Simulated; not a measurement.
# Sensitivity of the G0W0 gap of TiO2 (Rutile)

Aim: change settings of a G0W0 run on TiO2 (Rutile) and see what moves.

Main program and level: unnamed code; G0W0 on PBE, plane waves, PAW; PAW set soft_1.

## (1) Starting point

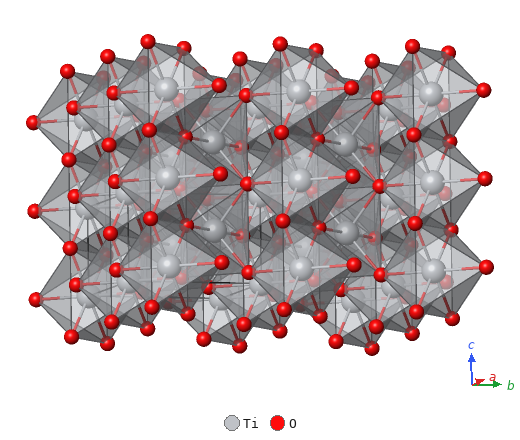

The cell as given, slightly off an axis (titanium light grey, oxygen red). 2×2×2 cells are drawn. Some periodic images of atoms are drawn too.

As a file:

```cif
data_structure
_symmetry_space_group_name_H-M 'P4_2/mnm'
_symmetry_Int_Tables_number 136
_cell_length_a 4.5922
_cell_length_b 4.5922
_cell_length_c 2.9574
_cell_angle_alpha 90.000
_cell_angle_beta 90.000
_cell_angle_gamma 90.000
_cell_volume 62.37
loop_
_atom_site_label
_atom_site_type_symbol
_atom_site_symmetry_multiplicity
_atom_site_Wyckoff_symbol
_atom_site_fract_x
_atom_site_fract_y
_atom_site_fract_z
_atom_site_occupancy
Ti1 Ti 2 a 0.00000 0.00000 0.00000 1
O1 O 4 f 0.30496 0.30496 0.00000 1
```

The cell and positions come from the Crystallography Open Database and are kept as given unless a step says otherwise.

## (2) The base run: 4×4×4 mesh, 141 empty bands, screening to 100 eV, PAW set soft_1 files

G0W0 replaces the xc potential by the self-energy, built once from these orbitals. Only a window of levels is corrected, while the sums run over the empty bands that the input names. This step takes PAW set soft_1 files.

input.yaml reads:

```yaml
crystal:
  lattice:
    - [4.5922, 0.0, 0.0]
    - [0.0, 4.5922, 0.0]
    - [0.0, 0.0, 2.9574]
  atoms:
    - { symbol: Ti, position: [0.0, 0.0, 0.0] }
    - { symbol: Ti, position: [0.5, 0.5, 0.5] }
    - { symbol: O, position: [0.30496, 0.30496, 0.0] }
    - { symbol: O, position: [0.19504, 0.80496, 0.5] }
    - { symbol: O, position: [0.69504, 0.69504, 0.0] }
    - { symbol: O, position: [0.80496, 0.19504, 0.5] }
kpoints:
  mp_grid: { grid: [4, 4, 4] }
hamiltonian:
  xc: pbe
  pseudopotentials: { kind: paw, paw: { folder: soft_1 } }
scf:
  occupations: { method: fixed }
gw:
  n_empty_bands: 141
  ecut_chi: 100
  qp_bands: [v2, c2]
  qp_kpoints: band_edges
  screening: { model: contour_deformation }
```

Command:

```
$ dft run input.yaml --threads 2 --pin off --max-ram 73728MiB --backend cuda --events-out ev --progress --plain --runs-dir out --devices 1 --max-vram 13GiB
```

Numbers of over 12 decimals in the logs are rounded to 6 here.

The program printed:

```text
GPUs: using 1 of 1 available (devices: 1).
Engine: dft, x86_64-unknown-linux-gnu
Pseudopotentials: kind: paw
Pseudopotential: Ti, paw, valence charge 12, recommended cutoff 420 eV (normal), soft_1/Ti.paw
Pseudopotential: O, paw, valence charge 6, recommended cutoff 420 eV (normal), soft_1/O.paw
Functional definition: PBE
  parameter kappa = 0.804
  parameter beta = 0.066725
  exchange = pbe_x(kappa = kappa, mu = beta*pi^2/3)
  correlation = pbe_c(beta = beta)
device memory: the entry about to start is reckoned to put 0.8 GiB on a device that reports 35.6 GiB free (of which the cap on the GPU budget leaves the run 13.0 GiB)
GPU FFT provider: cuFFT
GPU libraries: cuBLAS 13.8.2, cuFFT 12.4.0, cuSOLVER 12.3.4
Crystal: 6 atoms, lattice volume = 62.367 Å³
Basis set: ecut = 420 eV, 1217 PW (Γ)
Bands: 30, of which v1, the nominal top of the filled ones, is band 24 counted from 1 (23 counted from 0)
Symmetry: 16 space group operations
Space group: P42/mnm (ITA 136), of the structure as read, at distance tolerance 4.0e-5 Å
k-points: 18 of 64
Non-local potential: Ti, projectors of the file, l = 0: 3, l = 1: 2, l = 2: 3, l = 3: 1
Non-local potential: O, projectors of the file, l = 0: 2, l = 1: 2, l = 2: 1
PAW form: soft (Blöchl's): semilocal exchange-correlation on the pseudo side does not see the compensation charge
PAW one-centre angular grid: Ti, 590 points (default); XC on 64 Gauss nodes
PAW one-centre angular grid: O, 110 points (default); XC on 64 Gauss nodes
Initial density: superposition of atomic densities (chi_scale 0.1, normalization cell, long waves kept (reshape's long-wave potential 0.00 eV rms))
Initial wavefunctions: pseudopotential atomic-orbital guess
GPU buffer pool allocated for 20480 grid points (all kernels)
GPU transforms: local potential and band sums: pruned to the plane-wave sphere, on 32×32×20
Functional: x = pbe(κ = 0.804, μ = 0.219515), c = pbe(β = 0.066725)
SCF iter   1: F=—  HF=-7277.513915 eV  |F-HF|=—  |Δ(HF+E_count)|=         —  Δρ=6.60e-2  dr2=2.64e0  ethr=3.10e-3  ⟨swp⟩=4.1  Hψ=1721  notcnv=0  defer=50
preconditioner: auto → Resta (q_TF=auto, 2.612 Å⁻¹)  ε∞=8.5  [insulator: Δε(μ)=2.158 eV  Ē_g=9.708 eV  n_scr=18 (ndim 8)  ℏωp=26.6 eV  f_vac=0.000  ε∞_Penn≈8.5]
SCF iter   2: F=—  HF=-7277.317783 eV  |F-HF|=—  |Δ(HF+E_count)|=   1.96e-1  Δρ=3.85e-2  dr2=7.38e-1  ethr=3.10e-3  ⟨swp⟩=2.1  Hψ=953  notcnv=0  defer=36
SCF iter   3: F=—  HF=-7277.281653 eV  |F-HF|=—  |Δ(HF+E_count)|=   3.61e-2  Δρ=2.29e-2  dr2=3.39e-1  ethr=1.54e-3  ⟨swp⟩=2.0  Hψ=824  notcnv=0  defer=41
SCF iter   4: F=—  HF=-7277.270847 eV  |F-HF|=—  |Δ(HF+E_count)|=   1.08e-2  Δρ=4.91e-3  dr2=1.40e-2  ethr=7.06e-4  ⟨swp⟩=2.8  Hψ=1029  notcnv=0  defer=29
[...]
E_xc         = -520.811120
  E_vxc        = -659.171013  (∫ρ·V_xc dr)
  E_paw        = -2730.072885  (= ΣΔE_a)
  E_vpaw       = -512.654845  (= ΣTr[D̂ρ^β])
  E_aug_tail   = 0.002929  (compensation charges beyond the density's cutoff)
  E_ewald      = -3597.094824
  E_smearing   = -0.000000  (= −TS)
  E_closure    = -0.000000  (closes the sum)
  Σ components = -7277.279843   (vs F -7277.279843, Δ=0.00e0)
--- Band table (eV; the first three rows and the last of 18) ---
  k-point 0: bands = [... 20 lower, 8.3824, 8.6410, 8.6410, 9.0712, 10.9662, 11.2760, 11.4978, 11.5890, ... 2 higher]
  k-point 1: bands = [... 20 lower, 7.2986, 7.6037, 7.6037, 8.6092, 11.3173, 11.6462, 11.9241, 12.2275, ... 2 higher]
  k-point 2: bands = [... 20 lower, 6.7144, 6.7144, 7.6506, 7.6506, 12.0554, 12.0554, 12.2526, 12.2526, ... 2 higher]
  k-point 17: bands = [... 20 lower, 7.7971, 7.7971, 8.4049, 8.4049, 11.6817, 11.6817, 12.2981, 12.2981, ... 2 higher]
--- G₀W₀: contour deformation, 6 samples at zero and on the imaginary axis and 1 off it, 64 q-points, 141 empty bands' worth ---
  eigenvalues of the whole cell's RPA ε∞ on this k-mesh (on a slab, of 1 + 4πα/V) = 7.3067, 7.3067, 9.1174; static W/v taken at q = 0 is 0.121518
  bands read: the sum over 165 bands ends inside a degenerate multiplet in 11 slots, whose members it reads at an even weight; the widest, k=2: bands 165 to 166 (counted from 1) at 1/2 each
  gw.qp_kpoints: band_edges: 14 of 18 stored k-points solved, in 1 pass; an edge of the gap read off the rows below is read off those points alone
    valence top: of the k-points left out ik 7 came nearest to being solved in a further pass, in band 24 (counted from 1, as in the quasiparticle table): it holds the edge there only if its correction is more favourable than any solved in that band by at least 0.843 eV; those differ by 0.140 eV
    conduction bottom: of the k-points left out ik 5 came nearest to being solved in a further pass, in band 26 (counted from 1, as in the quasiparticle table): it holds the edge there only if its correction is more favourable than any solved in that band by at least 0.522 eV; those differ by 0.154 eV
    ik  band        ε_KS         Σx   Σc(E_QP)       V_xc       Z   E_QP_lin       E_QP  E_QP is
     0    23      8.6410   -26.2010     4.6086   -21.5703  0.7200     8.6189     8.6189  root
     0    24      9.0712   -26.1163     4.7754   -21.3290  0.7086     9.0592     9.0593  root
     0    25     10.9662   -13.3537    -6.9632   -21.7083  0.7191    12.4081    12.3575  root
     0    26     11.2760   -13.3679    -6.6575   -21.3217  0.7202    12.6160    12.5723  root
     1    23      7.6037   -25.2849     4.2369   -21.0250  0.7150     7.5807     7.5807  root
     1    24      8.6092   -25.5036     4.9060   -20.5165  0.7043     8.5281     8.5283  root
     1    25     11.3173   -13.4437    -7.1232   -21.8917  0.7075    12.6923    12.6421  root
     1    26     11.6462   -13.9505    -7.1147   -22.4896  0.7116    13.1285    13.0706  root
[...]
17    23      8.4049   -26.2457     4.8296   -21.3387  0.7137     8.3274     8.3276  root
    17    24      8.4049   -26.2457     4.8296   -21.3387  0.7137     8.3274     8.3276  root
    17    25     11.6817   -13.8504    -6.8446   -21.9685  0.7015    13.0039    12.9552  root
    17    26     11.6817   -13.8504    -6.8446   -21.9685  0.7015    13.0039    12.9552  root
[key lines of the parts left out:]
SCF converged after 9 iterations
Free energy (F): -7277.279843 eV
Fermi energy:    9.071151 eV
```

Elapsed: 11 s, on 1 × NVIDIA H100 80GB HBM3 (shared by 6 runs) with 2 threads of AMD EPYC 7R13 (Zen 3), shared host; peak memory 1.1 GiB.

Numbers from this step:

```yaml
bands_summed: 165
rpa_eps_infinity_on_this_mesh_eigenvalues: 7.307, 7.307, 9.117
plane_waves_in_the_screening_matrix: 145
q_points_in_the_mesh: 64
g0w0_gap_on_the_mesh: 3.233 eV
k_of_the_valence_top: 0, 0, 0
k_of_the_conduction_bottom: 0, -0.5, -0.5
starting_gap_on_the_mesh: 1.895 eV
z_at_the_valence_top: 0.7086
z_at_the_conduction_bottom: 0.7190
least_direct_g0w0_gap_on_the_computed_points: 3.298 eV
```

The gap on the mesh goes from 1.90 eV to 3.23 eV, a correction of +1.34 eV, though a band edge has moved to another state.

## (3) Variant: potentials

Other atomic data (norm-conserving) test the pseudisation: the cutoff goes from 420 to 1240 eV, with the same valence electrons.

This step: G0W0 on PBE, plane waves, norm-conserving pseudopotentials.

Edit input.yaml of step 2 so:

```diff
@@ -16,3 +16,3 @@
   xc: pbe
-  pseudopotentials: { kind: paw, paw: { folder: soft_1 } }
+  pseudopotentials: { kind: nc }
 scf:
```

The program printed:

```text
GPUs: using 1 of 1 available (devices: 1).
[...]
GPU FFT provider: cuFFT
GPU libraries: cuBLAS 13.8.2, cuFFT 12.4.0, cuSOLVER 12.3.4
Crystal: 6 atoms, lattice volume = 62.367 Å³
Basis set: ecut = 1240 eV, 6225 PW (Γ)
Bands: 30, of which v1, the nominal top of the filled ones, is band 24 counted from 1 (23 counted from 0)
[... 1 set-up line as in the run before ...]
[...]
k-points: 18 of 64
[...]
GPU buffer pool allocated for 104976 grid points (all kernels)
[...]
SCF iter   1: F=—  HF=-5102.389973 eV  |F-HF|=—  |Δ(HF+E_count)|=         —  Δρ=7.05e-2  dr2=2.78e0  ethr=3.10e-3  ⟨swp⟩=5.1  Hψ=2217  notcnv=0  defer=51
[...]
SCF iter   8: F=-5101.845709 eV  HF=-5101.845709 eV  |F-HF|=6.91e-9  |Δ(HF+E_count)|=   1.86e-6  Δρ=1.72e-5  dr2=9.29e-8  ethr=2.08e-10  ⟨swp⟩=11.1  Hψ=2822  notcnv=0
SCF 1 converged in 8 iterations: F = -5101.845709 eV  dr2 = 9.29e-8
[...]
0    23      8.6837   -26.2113     4.6105   -21.5628  0.7198     8.6456     8.6457  root
     0    24      9.1289   -26.1279     4.7706   -21.3312  0.7087     9.1027     9.1027  root
     0    25     11.0193   -13.3202    -6.9522   -21.6687  0.7195    12.4666    12.4156  root
     0    26     11.3274   -13.3372    -6.6459   -21.2814  0.7207    12.6694    12.6256  root
     1    23      7.6509   -25.2865     4.2388   -21.0123  0.7149     7.6154     7.6154  root
     1    24      8.6637   -25.5132     4.9017   -20.5166  0.7044     8.5686     8.5688  root
     1    25     11.3742   -13.4151    -7.1105   -21.8551  0.7079    12.7543    12.7037  root
     1    26     11.7037   -13.9192    -7.1037   -22.4502  0.7120    13.1892    13.1309  root
[...]
17    23      8.4564   -26.2563     4.8280   -21.3360  0.7137     8.3639     8.3642  root
    17    24      8.4564   -26.2563     4.8280   -21.3360  0.7137     8.3639     8.3642  root
    17    25     11.7375   -13.8206    -6.8340   -21.9314  0.7019    13.0633    13.0143  root
    17    26     11.7375   -13.8206    -6.8340   -21.9314  0.7019    13.0633    13.0143  root
[key lines of the parts left out:]
SCF converged after 8 iterations
Free energy (F): -5101.845709 eV
Fermi energy:    9.128877 eV
```

Elapsed: 14 s, on 1 × NVIDIA H100 80GB HBM3 (shared by 6 runs) with 2 threads; peak memory 1.5 GiB.

The G0W0 gap on the mesh is 3.248 eV.

Against the base:

| setting | base | variant |
| --- | --- | --- |
| files | PAW set soft_1 | norm-conserving |

| quantity | variant | base |
| --- | --- | --- |
| starting gap on the mesh | 1.890 | 1.895 |
| G0W0 gap on the mesh | 3.248 | 3.233 |
| least direct G0W0 gap on the computed points | 3.313 | 3.298 |
| Z at the valence top | 0.709 | 0.709 |
| Z at the conduction bottom | 0.719 | 0.719 |

## (4) Variant: potentials

This step: G0W0 on PBE, plane waves, PAW.

Edit input.yaml of step 3 so:

```diff
@@ -16,3 +16,3 @@
   xc: pbe
-  pseudopotentials: { kind: nc }
+  pseudopotentials: { kind: paw, source: dft }
 scf:
```

The program printed:

```text
GPUs: using 1 of 1 available (devices: 1).
[...]
GPU FFT provider: cuFFT
GPU libraries: cuBLAS 13.8.2, cuFFT 12.4.0, cuSOLVER 12.3.4
Crystal: 6 atoms, lattice volume = 62.367 Å³
Basis set: ecut = 930 eV, 4027 PW (Γ)
Bands: 30, of which v1, the nominal top of the filled ones, is band 24 counted from 1 (23 counted from 0)
[... 1 set-up line as in the run before ...]
[...]
k-points: 18 of 64
[...]
GPU buffer pool allocated for 104976 grid points (all kernels)
[...]
SCF iter   1: F=—  HF=-7280.260885 eV  |F-HF|=—  |Δ(HF+E_count)|=         —  Δρ=1.40e-1  dr2=1.37e1  ethr=3.10e-3  ⟨swp⟩=4.5  Hψ=1810  notcnv=0  defer=44
[...]
SCF iter  10: F=-7277.452416 eV  HF=-7277.452416 eV  |F-HF|=1.10e-10  |Δ(HF+E_count)|=   5.72e-9  Δρ=9.50e-7  dr2=2.95e-10  ethr=2.08e-10  ⟨swp⟩=7.7  Hψ=1554  notcnv=0
SCF 1 converged in 10 iterations: F = -7277.452416 eV  dr2 = 2.95e-10
[...]
0    23      8.6320   -26.1906     4.6004   -21.5570  0.7198     8.5989     8.5989  root
     0    24      9.0737   -26.1117     4.7631   -21.3260  0.7086     9.0512     9.0512  root
     0    25     10.9578   -13.3428    -6.9644   -21.6942  0.7192    12.3951    12.3449  root
     0    26     11.2683   -13.3575    -6.6590   -21.3069  0.7203    12.6019    12.5587  root
     1    23      7.5981   -25.2774     4.2302   -21.0148  0.7149     7.5656     7.5656  root
     1    24      8.6081   -25.4968     4.8956   -20.5100  0.7043     8.5167     8.5169  root
     1    25     11.3115   -13.4394    -7.1231   -21.8827  0.7075    12.6816    12.6317  root
     1    26     11.6415   -13.9421    -7.1160   -22.4769  0.7117    13.1177    13.0602  root
[...]
17    23      8.4030   -26.2376     4.8206   -21.3290  0.7136     8.3149     8.3151  root
    17    24      8.4030   -26.2376     4.8206   -21.3290  0.7136     8.3149     8.3151  root
    17    25     11.6751   -13.8424    -6.8458   -21.9566  0.7015    12.9918    12.9435  root
    17    26     11.6751   -13.8424    -6.8458   -21.9566  0.7015    12.9918    12.9435  root
[key lines of the parts left out:]
SCF converged after 10 iterations
Free energy (F): -7277.452416 eV
Fermi energy:    9.073721 eV
```

Wall time 13 s (1 × NVIDIA H100 80GB HBM3 (shared by 6 runs) with 2 threads); peak memory 1.3 GiB.

The G0W0 gap on the mesh is 3.229 eV.

Against the base:

| setting | base | variant |
| --- | --- | --- |
| files | PAW set soft_1 | hard PAW |

| quantity | variant | base |
| --- | --- | --- |
| starting gap on the mesh | 1.884 | 1.895 |
| G0W0 gap on the mesh | 3.229 | 3.233 |
| least direct G0W0 gap on the computed points | 3.294 | 3.298 |
| Z at the valence top | 0.709 | 0.709 |
| Z at the conduction bottom | 0.719 | 0.719 |

## (5) Variant: frequency model

A plasmon pole stands in for the full frequency dependence of the screening; this run shows what that costs in accuracy.

This step: G0W0 on PBE, plane waves, PAW; PAW set soft_1.

Edit input.yaml of step 4 so:

```diff
@@ -16,3 +16,3 @@
   xc: pbe
-  pseudopotentials: { kind: paw, source: dft }
+  pseudopotentials: { kind: paw, paw: { folder: soft_1 } }
 scf:
@@ -24,2 +24,2 @@
   qp_kpoints: band_edges
-  screening: { model: contour_deformation }
+  screening: { model: godby_needs }
```

The program printed:

```text
GPUs: using 1 of 1 available (devices: 1).
[...]
GPU FFT provider: cuFFT
GPU libraries: cuBLAS 13.8.2, cuFFT 12.4.0, cuSOLVER 12.3.4
Crystal: 6 atoms, lattice volume = 62.367 Å³
Basis set: ecut = 420 eV, 1217 PW (Γ)
Bands: 30, of which v1, the nominal top of the filled ones, is band 24 counted from 1 (23 counted from 0)
[... 1 set-up line as in the run before ...]
[...]
k-points: 18 of 64
[...]
GPU buffer pool allocated for 20480 grid points (all kernels)
[...]
SCF iter   1: F=—  HF=-7277.513915 eV  |F-HF|=—  |Δ(HF+E_count)|=         —  Δρ=6.60e-2  dr2=2.64e0  ethr=3.10e-3  ⟨swp⟩=4.1  Hψ=1721  notcnv=0  defer=50
[...]
SCF iter   9: F=-7277.279843 eV  HF=-7277.279843 eV  |F-HF|=4.91e-11  |Δ(HF+E_count)|=   5.19e-8  Δρ=2.51e-6  dr2=3.14e-9  ethr=2.08e-10  ⟨swp⟩=6.9  Hψ=1529  notcnv=0
SCF 1 converged in 9 iterations: F = -7277.279843 eV  dr2 = 3.14e-9
[...]
0    23      8.6410   -26.2010     4.6893   -21.5703  0.7728     8.6996     8.6997  root
     0    24      9.0712   -26.1163     4.8557   -21.3290  0.7667     9.1396     9.1396  root
     0    25     10.9662   -13.3537    -6.8714   -21.7083  0.7782    12.4624    12.4493  root
     0    26     11.2760   -13.3679    -6.5530   -21.3217  0.7808    12.6902    12.6767  root
     1    23      7.6037   -25.2849     4.2614   -21.0250  0.7752     7.6052     7.6052  root
     1    24      8.6092   -25.5036     4.9597   -20.5165  0.7683     8.5819     8.5819  root
     1    25     11.3173   -13.4437    -7.0024   -21.8917  0.7733    12.7780    12.7629  root
     1    26     11.6462   -13.9505    -6.9645   -22.4896  0.7760    13.2305    13.2209  root
[...]
17    23      8.4049   -26.2457     4.8894   -21.3387  0.7712     8.3873     8.3873  root
    17    24      8.4049   -26.2457     4.8894   -21.3387  0.7712     8.3873     8.3873  root
    17    25     11.6817   -13.8504    -6.6834   -21.9685  0.7715    13.1269    13.1164  root
    17    26     11.6817   -13.8504    -6.6834   -21.9685  0.7715    13.1269    13.1164  root
[key lines of the parts left out:]
SCF converged after 9 iterations
Free energy (F): -7277.279843 eV
Fermi energy:    9.071151 eV
```

Run time: 14 s. Hardware: 1 × NVIDIA H100 80GB HBM3 (shared by 6 runs) with 2 threads; peak memory 1.2 GiB.

The G0W0 gap on the mesh is 3.233 eV.

Against the base:

| setting | base | variant |
| --- | --- | --- |
| frequency model | contour deformation | plasmon pole |

| quantity | variant | base |
| --- | --- | --- |
| starting gap on the mesh | 1.895 | 1.895 |
| G0W0 gap on the mesh | 3.233 | 3.233 |
| least direct G0W0 gap on the computed points | 3.310 | 3.298 |
| Z at the valence top | 0.767 | 0.709 |
| Z at the conduction bottom | 0.778 | 0.719 |

## (6) Results

- base: 3.23 eV, 11 s
- potentials: 3.25 eV, 14 s
- potentials: 3.23 eV, 13 s
- frequency model: 3.23 eV, 14 s

**Reading.** Potentials: the gap moves by +0.01 eV (the plane-wave cutoff goes from 420 to 1240 eV). Potentials: the gap moves by −0.004 eV (the plane-wave cutoff goes from 420 to 930 eV). Frequency model: the gap moves by −0.0002 eV. All runs here use a coarse mesh and modest cutoffs; they test settings and are not final values. The 4×4×4 mesh is coarse for this cell (its supercell is 12 Å along the shortest edge). The RPA ε∞ on it, from the PBE start, is 7.31 and 9.12; such meshes misread the long-range screening, most where the gap is narrow.

[Paths, hosts, dates, memory and timing lines, banners, echoed tables and standing remarks are left out of the program output.]

[Logs are printed without paths, hosts, clocks, repeated set-up lines and the standing remarks that a program may print on its own settings, such as how far it seeks lower states.]

[Runs of the session that timed out or met a known fault of the program may be left out.]

[Cells called generated may have been cut or substituted from an entry of the Crystallography Open Database or the Materials Project.]

[Hosts, paths, dates, database ids (printed as entryN), source tags and the programs' standing remarks are cut or masked in the printed files.]
